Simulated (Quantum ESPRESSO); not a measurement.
# Angle-resolved view of monolayer Al2ZnS4, part 7 of 9

How far below the vacuum do the levels of monolayer Al2ZnS4 lie, and where along the normal do they sit?

Quantum ESPRESSO 7.5; DFT, PBEsol, plane waves, ultrasoft GBRV pseudopotentials, scalar-relativistic.

So far. Step 2 (The crystal that the slab is cut from): At this level the gap is 0.37 eV on the k-mesh of the self-consistent run, which can miss the band edges. Step 6 (Projected DOS and spectra): The DOS rests on a finite mesh, so a small value at the Fermi level is uncertain. At the Fermi level the DOS is 0.91 states/eV a cell, and on the broadened curves S 3p holds 40 % of the total there.

## 9. Constant-energy maps

The bands are solved at chosen points on the fixed potential, and their plane-wave coefficients give each state's share by layer.

bands.in

```
&control
  calculation = 'bands'
  prefix = 'pes'
  outdir = './tmp'
  pseudo_dir = './pp'
  verbosity = 'high'
  tefield = .true.
  dipfield = .true.
/
&system
  ibrav = 0
  nat = 7
  ntyp = 3
  ecutwfc = 40.0
  ecutrho = 200.0
  occupations = 'smearing'
  nbnd = 34
  smearing = 'fd'
  degauss = 0.00147
  edir = 3
  emaxpos = 0.98
  eopreg = 0.04
  eamp = 0.0
/
&electrons
  conv_thr = 4.2e-08
  mixing_beta = 0.3
  electron_maxstep = 120
  mixing_mode = 'local-TF'
  diago_full_acc = .true.
/
ATOMIC_SPECIES
S 32.0600 s_pbesol_v1.4.uspp.F.UPF
Al 26.9815 al_pbesol_v1.uspp.F.UPF
Zn 65.3800 zn_pbesol_v1.uspp.F.UPF
CELL_PARAMETERS angstrom
 3.684873630 0.000000000 0.000000000
 -1.842436820 3.191192690 0.000000000
 0.000000000 0.000000000 23.997146260
ATOMIC_POSITIONS crystal
S 0.000000280 -0.000000250 0.684788400
Al 0.666666960 0.333333090 0.646914420
S 0.666666860 0.333333140 0.555339270
Al 0.333333300 0.666666440 0.496899590
S -0.000000020 -0.000000180 0.451531330
Zn -0.000000390 0.000000580 0.344365590
S 0.666666330 0.333333840 0.318915390
K_POINTS crystal
169
 0.28392520 -0.26210130 0.00000000 1
 0.34359810 -0.29193770 0.00000000 1
 0.40327100 -0.32177420 0.00000000 1
 0.46294390 -0.35161060 0.00000000 1
 -0.47738320 -0.38144710 0.00000000 1
 -0.41771030 -0.41128350 0.00000000 1
 ! [... 161 more points ...]
 -0.05967290 0.02983650 0.00000000 1
 0.00000000 0.00000000 0.00000000 1
```

The run is started by

```
$ OMP_NUM_THREADS=1 mpirun -n 4 pw.x -nk 4 -in bands.in > bands.out
```

The log of the run:

```text
[banner, memory and clock lines left out]
Program PWSCF v.7.5 starts

          URL

     Presently no symmetry can be used with electric field

     Atomic positions and unit cell read from directory:
     ./tmp/pes.save/

     G-vector sticks info

     bravais-lattice index     =            0
     lattice parameter (alat)  =       6.9634  a.u.
     unit-cell volume          =    1904.2845 (a.u.)^3
     number of atoms/cell      =            7
     number of atomic types    =            3
     number of electrons       =        50.00
     number of Kohn-Sham states=           34
     kinetic-energy cutoff     =      40.0000  Ry
     charge density cutoff     =     200.0000  Ry
     Exchange-correlation= SLA  PW   PSX  PSC
                           (   1   4  10   8   0   0   0)

     celldm(1)=   6.963402  celldm(2)=   0.000000  celldm(3)=   0.000000
     celldm(4)=   0.000000  celldm(5)=   0.000000  celldm(6)=   0.000000

     crystal axes: (cart. coord. in units of alat)
               a(1) = (   1.000000   0.000000   0.000000 )
               a(2) = (  -0.500000   0.866025   0.000000 )
               a(3) = (   0.000000   0.000000   6.512339 )

     reciprocal axes: (cart. coord. in units 2 pi/alat)
               b(1) = (  1.000000  0.577351 -0.000000 )
               b(2) = (  0.000000  1.154701  0.000000 )
               b(3) = (  0.000000 -0.000000  0.153555 )

     PseudoPot. # 1 for S  read from file:
     ./pp/s_pbesol_v1.4.uspp.F.UPF
     Pseudo is Ultrasoft + core correction, Zval =  6.0
     Generated by new atomic code, or converted to UPF format
     Using radial grid of  907 points,  6 beta functions with:
                l(1) =   0
                l(2) =   0
                l(3) =   1
                l(4) =   1
                l(5) =   2
                l(6) =   2
     Q(r) pseudized with  8 coefficients,  rinner =    1.300   1.300   1.300
                                                       1.300   1.300

     PseudoPot. # 2 for Al read from file:
     ./pp/al_pbesol_v1.uspp.F.UPF
     Pseudo is Ultrasoft + core correction, Zval =  3.0
     Generated by new atomic code, or converted to UPF format
     Using radial grid of  893 points,  3 beta functions with:
                l(1) =   0
                l(2) =   1
                l(3) =   2
     Q(r) pseudized with  8 coefficients,  rinner =    0.900   0.900   0.900
                                                       0.900   0.900

     PseudoPot. # 3 for Zn read from file:
     ./pp/zn_pbesol_v1.uspp.F.UPF
     Pseudo is Ultrasoft, Zval = 20.0
     Generated by new atomic code, or converted to UPF format
     Using radial grid of  943 points,  6 beta functions with:
                l(1) =   0
                l(2) =   0
                l(3) =   1
                l(4) =   1
                l(5) =   2
                l(6) =   2
     Q(r) pseudized with  8 coefficients,  rinner =    1.100   1.100   1.100
                                                       1.100   1.100

     atomic species   valence    mass     pseudopotential
     S                 6.00    32.06000     S ( 1.00)
     Al                3.00    26.98150     Al( 1.00)
     Zn               20.00    65.38000     Zn( 1.00)

     No symmetry found

                                    s                        frac. trans.

      isym =  1     identity

 cryst.   s( 1) = (     1          0          0      )
                  (     0          1          0      )
                  (     0          0          1      )

 cart.    s( 1) = (  1.0000000 -0.0000000  0.0000000 )
                  (  0.0000000  1.0000000  0.0000000 )
                  (  0.0000000  0.0000000  1.0000000 )

   Cartesian axes

     site n.     atom                  positions (alat units)
         1        S      tau(   1) = (   0.0000004  -0.0000002   4.4595742  )
         2        Al     tau(   2) = (   0.5000004   0.2886748   4.2129260  )
         3        S      tau(   3) = (   0.5000003   0.2886748   3.6165576  )
         4        Al     tau(   4) = (   0.0000001   0.5773498   3.2359786  )
         5        S      tau(   5) = (   0.0000001  -0.0000002   2.9405251  )
         6        Zn     tau(   6) = (  -0.0000007   0.0000005   2.2426255  )
         7        S      tau(   7) = (   0.4999994   0.2886754   2.0768851  )

   Crystallographic axes

     site n.     atom                  positions (cryst. coord.)
         1        S      tau(   1) = (  0.0000003 -0.0000002  0.6847884  )
         2        Al     tau(   2) = (  0.6666670  0.3333331  0.6469144  )
         3        S      tau(   3) = (  0.6666669  0.3333331  0.5553393  )
         4        Al     tau(   4) = (  0.3333333  0.6666664  0.4968996  )
         5        S      tau(   5) = ( -0.0000000 -0.0000002  0.4515313  )
         6        Zn     tau(   6) = ( -0.0000004  0.0000006  0.3443656  )
         7        S      tau(   7) = (  0.6666663  0.3333338  0.3189154  )

     number of k points=   169  Fermi-Dirac smearing, width (Ry)=  0.0015
                       cart. coord. in units 2pi/alat
        k(    1) = (   0.2839252  -0.1387243   0.0000000), wk =   0.0118343
        k(    2) = (   0.3435981  -0.1387242   0.0000000), wk =   0.0118343
        k(    3) = (   0.4032710  -0.1387243   0.0000000), wk =   0.0118343
        k(    4) = (   0.4629439  -0.1387242   0.0000000), wk =   0.0118343
        k(    5) = (  -0.4773832  -0.7160748   0.0000000), wk =   0.0118343
        k(    6) = (  -0.4177103  -0.7160748   0.0000000), wk =   0.0118343
        k(    7) = (  -0.3580374  -0.7160748   0.0000000), wk =   0.0118343
        k(    8) = (  -0.2983645  -0.7160748   0.0000000), wk =   0.0118343
        k(    9) = (  -0.2386916   0.4386263   0.0000000), wk =   0.0118343
        k(   10) = (  -0.1790187   0.4386263   0.0000000), wk =   0.0118343
        k(   11) = (  -0.1193458   0.4386263   0.0000000), wk =   0.0118343
        k(   12) = (  -0.0596729   0.4386263   0.0000000), wk =   0.0118343
        k(   13) = (   0.0000000   0.4386263   0.0000000), wk =   0.0118343
        k(   14) = (   0.2839252  -0.0790514   0.0000000), wk =   0.0118343
        k(   15) = (   0.3435981  -0.0790514   0.0000000), wk =   0.0118343
        k(   16) = (   0.4032710  -0.0790514   0.0000000), wk =   0.0118343
[...]
cryst. coord.
[...]
k(  162) = (  -0.4177103   0.2088552   0.0000000), wk =   0.0118343
        k(  163) = (  -0.3580374   0.1790187   0.0000000), wk =   0.0118343
        k(  164) = (  -0.2983645   0.1491823   0.0000000), wk =   0.0118343
        k(  165) = (  -0.2386916   0.1193458   0.0000000), wk =   0.0118343
[...]
Computing kpt #:     8  of    43 on this pool

     Computing kpt #:     9  of    43 on this pool

     Computing kpt #:    10  of    43 on this pool

     Computing kpt #:    11  of    43 on this pool

     Computing kpt #:    12  of    43 on this pool

     Computing kpt #:    13  of    43 on this pool

     Computing kpt #:    14  of    43 on this pool

     Computing kpt #:    15  of    43 on this pool

     Computing kpt #:    16  of    43 on this pool

[...]
Computing kpt #:    36  of    43 on this pool

     Computing kpt #:    37  of    43 on this pool

     Computing kpt #:    38  of    43 on this pool

     Computing kpt #:    39  of    43 on this pool

     Computing kpt #:    40  of    43 on this pool

     Computing kpt #:    41  of    43 on this pool

     Computing kpt #:    42  of    43 on this pool

     Computing kpt #:    43  of    43 on this pool

     ethr =  8.40E-11,  avg # of iterations = 67.9

     End of band structure calculation

          k = 0.2839-0.1387 0.0000 (  8133 PWs)   bands (ev):

  -123.7392 -78.0885 -78.0526 -78.0525 -14.6508 -13.9615 -12.6825 -11.1867
    -6.8945  -5.8787  -5.5947  -5.4724  -5.3013  -5.1509  -5.0164  -4.8191
    -4.2730  -4.2287  -3.2813  -3.0104  -2.7562  -1.7814  -1.5385  -0.0461
     0.1610   1.5171   2.1360   3.2049   4.2145   4.6149   4.8763   4.9865
     5.4960   5.7809

          k = 0.3436-0.1387 0.0000 (  8143 PWs)   bands (ev):

  -123.7392 -78.0885 -78.0526 -78.0525 -14.4806 -13.7903 -12.6246 -11.0600
    -7.1257  -6.1862  -5.5552  -5.4558  -5.4318  -5.1562  -5.0116  -4.8886
    -4.4769  -4.3630  -3.5365  -3.0395  -2.9586  -1.9321  -1.8215  -0.1538
     0.0444   1.4067   1.9828   3.0395   4.2040   4.5115   5.0312   5.2088
     5.7950   5.9604

          k = 0.4033-0.1387 0.0000 (  8158 PWs)   bands (ev):

  -123.7392 -78.0885 -78.0527 -78.0525 -14.3117 -13.6195 -12.5800 -10.9400
    -7.3838  -6.4627  -5.5558  -5.4860  -5.3988  -5.1509  -5.0038  -4.9391
    -4.6912  -4.4516  -3.7532  -3.2723  -3.0811  -2.1363  -1.9113  -0.4570
     0.0948   1.3983   1.9496   2.8742   4.1492   4.4325   5.0847   5.5247
     5.9140   6.0433

          k = 0.4629-0.1387 0.0000 (  8155 PWs)   bands (ev):

  -123.7392 -78.0885 -78.0527 -78.0526 -14.1633 -13.4683 -12.5513 -10.8396
    -7.5874  -6.6828  -5.6045  -5.4214  -5.3740  -5.1507  -5.0088  -4.9762
    -4.8843  -4.5227  -3.9046  -3.5484  -3.1997  -2.3314  -1.9118  -0.7774
     0.1526   1.4641   2.0437   2.7791   4.0323   4.4687   5.1342   5.7427
     6.0016   6.2122

          k =-0.4774-0.7161 0.0000 (  8173 PWs)   bands (ev):

[...]
6.0496   6.3910

          k =-0.4177-0.7161 0.0000 (  8161 PWs)   bands (ev):

[...]
6.1553   6.3596

          k =-0.3580-0.7161 0.0000 (  8155 PWs)   bands (ev):

[...]
6.1278   6.4079

          k =-0.2984-0.7161 0.0000 (  8161 PWs)   bands (ev):

[...]
6.0093   6.5418

          k =-0.2387 0.4386 0.0000 (  8171 PWs)   bands (ev):

[...]
6.0728   6.2061

          k =-0.1790 0.4386 0.0000 (  8167 PWs)   bands (ev):

[...]
5.9513   6.1763

          k =-0.1193 0.4386 0.0000 (  8153 PWs)   bands (ev):

[...]
5.9441   6.1082

          k =-0.0597 0.4386 0.0000 (  8145 PWs)   bands (ev):

[...]
5.9060   5.9714

          k = 0.0000 0.4386 0.0000 (  8142 PWs)   bands (ev):

[...]
5.8156   5.8861

          k = 0.2839-0.0791 0.0000 (  8117 PWs)   bands (ev):

[...]
k = 0.3436-0.0791 0.0000 (  8135 PWs)   bands (ev):

[...]
k = 0.4033-0.0791 0.0000 (  8146 PWs)   bands (ev):

[...]
k = 0.4629-0.0791 0.0000 (  8162 PWs)   bands (ev):

[...]
k =-0.4774-0.6564 0.0000 (  8159 PWs)   bands (ev):

[...]
k =-0.4177-0.6564 0.0000 (  8152 PWs)   bands (ev):

[...]
k =-0.3580-0.6564 0.0000 (  8149 PWs)   bands (ev):

[...]
k =-0.2984-0.6564 0.0000 (  8165 PWs)   bands (ev):

[...]
k =-0.2387-0.6564 0.0000 (  8159 PWs)   bands (ev):

[...]
k =-0.1790-0.6564 0.0000 (  8167 PWs)   bands (ev):

[...]
k =-0.1193 0.4983 0.0000 (  8161 PWs)   bands (ev):

[...]
k =-0.0597 0.4983 0.0000 (  8151 PWs)   bands (ev):

[...]
k = 0.0000 0.4983 0.0000 (  8154 PWs)   bands (ev):

[...]
k = 0.2839-0.0194 0.0000 (  8122 PWs)   bands (ev):

[...]
k = 0.3436-0.0194 0.0000 (  8141 PWs)   bands (ev):

[...]
k = 0.4033-0.0194 0.0000 (  8171 PWs)   bands (ev):

[...]
k = 0.4629-0.0194 0.0000 (  8177 PWs)   bands (ev):

[...]
k =-0.4774-0.5967 0.0000 (  8171 PWs)   bands (ev):

[...]
k =-0.4177-0.5967 0.0000 (  8155 PWs)   bands (ev):

[...]
k =-0.3580-0.5967 0.0000 (  8153 PWs)   bands (ev):

[...]
k =-0.2984-0.5967 0.0000 (  8145 PWs)   bands (ev):

[...]
k =-0.2387-0.5967 0.0000 (  8157 PWs)   bands (ev):

[...]
k =-0.1790-0.5967 0.0000 (  8158 PWs)   bands (ev):

[...]
k =-0.1193-0.5967 0.0000 (  8162 PWs)   bands (ev):

[...]
k =-0.0597-0.5967 0.0000 (  8143 PWs)   bands (ev):

[...]
k = 0.0000 0.5580 0.0000 (  8146 PWs)   bands (ev):

[...]
k = 0.2839 0.0403 0.0000 (  8128 PWs)   bands (ev):

[...]
k = 0.3436 0.0403 0.0000 (  8155 PWs)   bands (ev):

[...]
k = 0.4033 0.0403 0.0000 (  8169 PWs)   bands (ev):

[...]
k = 0.4629 0.0403 0.0000 (  8173 PWs)   bands (ev):

[...]
k =-0.4774-0.5371 0.0000 (  8161 PWs)   bands (ev):

[...]
k =-0.4177-0.5371 0.0000 (  8163 PWs)   bands (ev):

[...]
k =-0.3580-0.5371 0.0000 (  8143 PWs)   bands (ev):

[...]
k =-0.2984-0.5371 0.0000 (  8152 PWs)   bands (ev):

[...]
k =-0.2387-0.5371 0.0000 (  8150 PWs)   bands (ev):

[...]
6.0098   6.5936

          k =-0.1790-0.5371 0.0000 (  8161 PWs)   bands (ev):

[...]
6.1639   6.3443

          k =-0.1193-0.5371 0.0000 (  8157 PWs)   bands (ev):

[...]
6.0071   6.4885

          k =-0.0597-0.5371 0.0000 (  8135 PWs)   bands (ev):

[...]
5.7786   6.4764

          k = 0.0000-0.5371 0.0000 (  8144 PWs)   bands (ev):

[...]
5.6421   6.4306

          k = 0.2839 0.1000 0.0000 (  8119 PWs)   bands (ev):

[...]
5.3730   5.6684

          k = 0.3436 0.1000 0.0000 (  8139 PWs)   bands (ev):

[...]
-7.0348  -6.0656  -5.5613  -5.4434  -5.3949  -5.1576  -5.0153  -4.9116
    -4.5379  -4.3377  -3.6635  -2.9323  -2.8301  -2.0236  -1.7189  -0.2518
     0.0619   1.6881   2.2392   3.1497   4.1677   4.3928   5.0968   5.2444
     5.5595   5.8663

          k = 0.4033 0.1000 0.0000 (  8137 PWs)   bands (ev):

  -123.7392 -78.0885 -78.0527 -78.0526 -14.3398 -13.6490 -12.5818 -10.9591
    -7.2816  -6.3440  -5.5248  -5.4849  -5.4047  -5.1605  -5.0085  -4.9928
    -4.8016  -4.4485  -3.8547  -3.1798  -2.9695  -2.2421  -1.8544  -0.6080
     0.1104   1.7024   2.2638   3.0063   4.1410   4.3884   5.2290   5.6145
     5.6863   6.0492

          k = 0.4629 0.1000 0.0000 (  8159 PWs)   bands (ev):

  -123.7392 -78.0885 -78.0527 -78.0526 -14.1779 -13.4851 -12.5455 -10.8485
[... further rows ...]
[key lines of the parts left out:]
Dipole field          0.0027 Ry au,
```

It took 3.2 min on 4 MPI ranks of Intel Xeon Platinum 8488C (Sapphire Rapids), shared host; 13 min of CPU time.

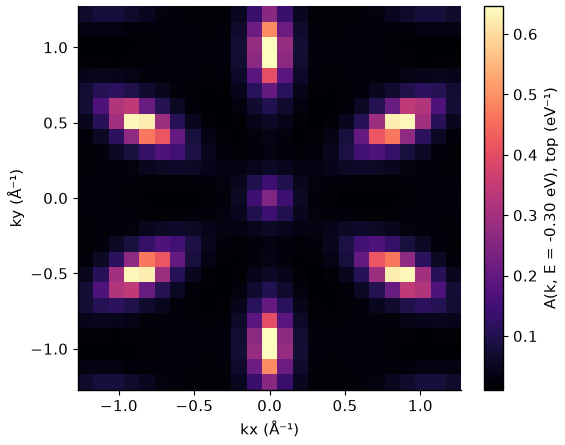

A(k, E = -0.30 eV), top over kx and ky. Zero: Fermi level; centre [0, 0, 0]; axes [1, 0, 0], [0, 1, 0].

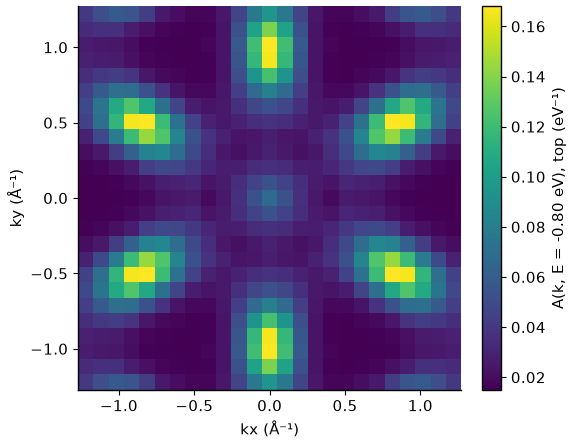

A(k, E = -0.80 eV), top over kx and ky. Zero: Fermi level; centre [0, 0, 0]; axes [1, 0, 0], [0, 1, 0].

Levels are drawn here with a half width of 0.15 eV, so heights of A(k,E) don't compare between steps with other widths.

In the map at -0.30 eV the intensity peaks 1.02 Å⁻¹ from the map's centre (the map runs past the first zone), and 10 % of the points pass 30 % of that peak; the grid step of 0.10 Å⁻¹ is coarse against sharp contours.

(Part 7 of 9 ends here.)

[Logs are printed without paths, hosts, clocks, repeated set-up lines and the standing remarks that a program may print on its own settings, such as how far it seeks lower states.]

[Hosts, paths, dates, database ids (printed as entryN), source tags and the programs' standing remarks are cut or masked in the printed files.]

[Maps of the electrostatic potential energy from the unnamed code leave out the sawtooth potential of an applied field or a dipole correction, so their vacuum need not be flat; work functions include it.]
